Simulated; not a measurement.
## Electronic structure of TlF in real space

```xyz
4
Lattice="3.9290 0.0000 0.0000 0.0000 3.9290 0.0000 0.0000 0.0000 4.6863" Properties=species:S:1:pos:R:3 pbc="T T T"
Tl    0.0000    0.0000    0.0000
Tl    1.9645    1.9645    2.3432
F     0.0000    0.0000    2.3432
F     1.9645    1.9645    0.0000
```

Space group I4/mmm; computed pressure about 17 GPa in this cell.

The calculation used DFT PBE+D3(BJ), scalar-relativistic, plane waves, PAW.

In a PAW calculation such maps are meaningful between the atoms, not at the nuclei.

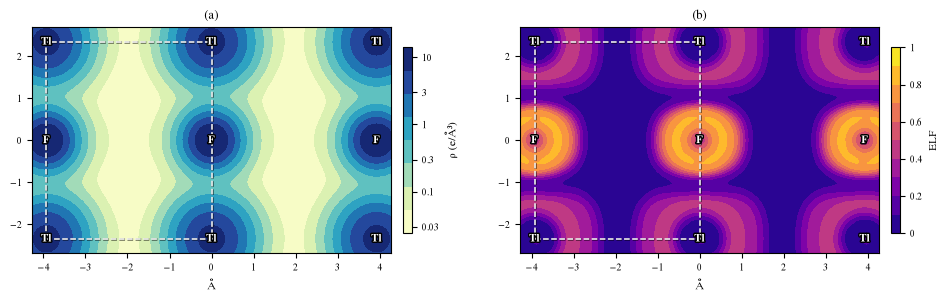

Figure 1. (a) valence charge density (pseudo); (b) electron localisation function on the (100) plane of the conventional cell.

> What do the fields say about this system?

- The plane passes through Tl and F nuclei.
- Tl–F (2.34 Å): ρ is about 0.41 e/Å³ halfway, with its minimum of 0.37 e/Å³ about 1.3 Å from Tl; the ELF is about 0.15 at the midpoint (no localised pair shows between them).
- Between the atoms the lowest density in this plane is 0.02 e/Å³.
- The ELF also peaks beside F, away from the bonds: lone-pair regions.

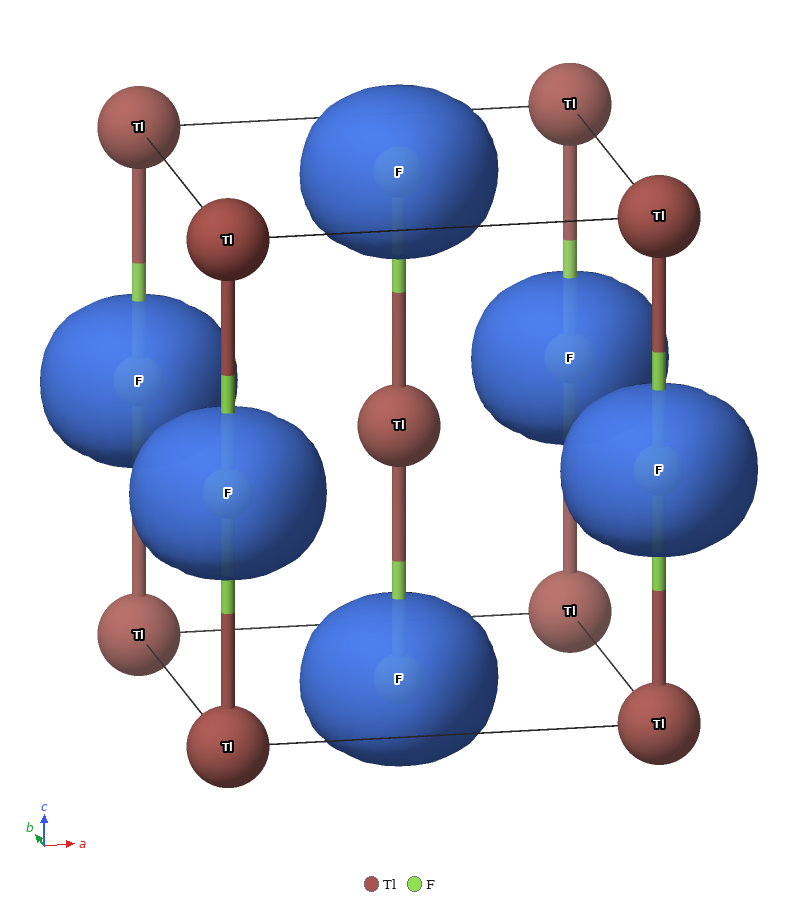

Figure 2. Isosurface of the ELF at 0.6 (blue), seen slightly off an axis. Core shells and regions of very low density are left out. Sticks mark near contacts.

> Identify the bonds, lone pairs and shells in this picture.

At this value the surface marks out two regions wrapped around F (the valence shell of each), counted in one cell of 4 atoms. Any copies at cell faces, edges or corners count once.

> Metal or insulator at this level of theory?

It is gapped, with a Kohn–Sham gap of 1.00 eV on the k-point mesh (the band edges may lie off the mesh, which would make the gap smaller).

The PBE+D3(BJ) single point behind this (2 atoms in its input) took 2.3 s on one thread of Arm Neoverse V2, with a peak memory of 0.32 GiB. The command was `dft run input.yaml --threads 1 --pin off --max-ram 2048MiB --backend cpu --events-out ev --progress --plain --runs-dir out`. The host was shared, and the program was a development build.
